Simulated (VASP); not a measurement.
# SrCl₂: density of states

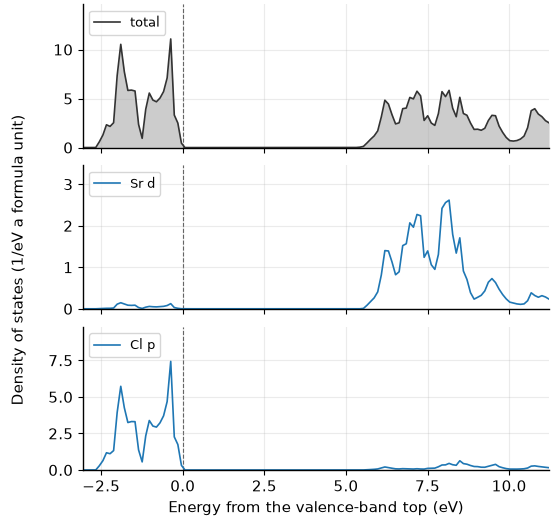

SrCl₂ in the cubic space group Fm3̄m; a = 7.046 Å. A PBE calculation by VASP (8 × 8 × 8 k-points). The cell was relaxed with PBE. Zero is the top of the valence band.

Between 0 and 5.22 eV the mesh has no states: that is the gap. From about −2.6 eV up to zero the filled states follow one another without a break and hold 12 electrons a formula unit; taken together they are mostly Cl p (about 60 %). The run's other 12 electrons a formula unit lie deeper. Gaps from PBE tend to fall short of measured ones. Just above the gap the states are so sparse that the curve seems empty up to about 5.5 eV. Shares are parts of the total, and like the curves by orbital they count only what lies inside spheres round the atoms.

Measured cost: 11 s on 2 MPI ranks of AMD EPYC 9R45 (Zen 5), shared host (VASP, SCF and DOS, PBE, SrCl2, 3 atoms, k-mesh 8×8×8, cutoff 400 eV).
